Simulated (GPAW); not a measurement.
# Li₃Pb: near-edge structure at the Li K edge

Li₃Pb, tetragonal, space group I4/mmm (No. 139), a = 4.671 Å and c = 6.689 Å. The nearest neighbours of the Li atom in question are eight Li at 2.87 Å and six Pb at 3.30 to 3.34 Å. GPAW gave the spectrum, with LDA and dipole transitions into the empty bands. One of the 16 atoms of the repeated cell carries a core hole, and the excited electron sits in the lowest empty state. Each line is drawn as a Gaussian of 0.9 eV full width that widens to 3.5 eV at 25 eV.

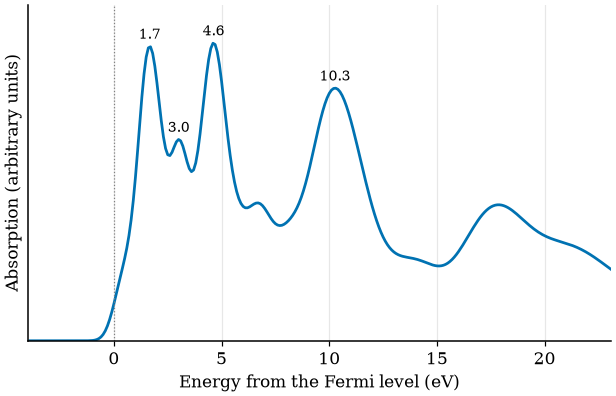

The highest maxima, equal to within 3 %, lie 1.7 and 4.6 eV above the Fermi level, with others at 3.0 eV, 6.7 eV, 10.3 eV and 17.9 eV (68 %, 46 %, 85 % and 46 % of its height). It climbs through half its greatest height at 0.9 eV. The holes repeat every 6.6 Å, close enough that they may still act on each other. The crystal has two inequivalent Li sites; this is the curve of one of them, while a measurement adds them all. The structure is taken as given: this run doesn't tell whether it is the form that the compound takes at room conditions.

Values given without a source come from calculations.

What the underlying runs cost (GPAW, LDA, Li3Pb, cutoff 500 eV), all on 4 MPI ranks of Intel Xeon Platinum 8488C (Sapphire Rapids), shared host:

| run | atoms | k-mesh | spectrum's k-mesh | empty bands | core hole | wall time |
| --- | --- | --- | --- | --- | --- | --- |
| SCF | 4 | 8×8×8 | – | – | – | 9.6 s |
| core-level spectrum | 16 | 3×3×3 | 4×4×4 | 176 | XCH | 2 min |
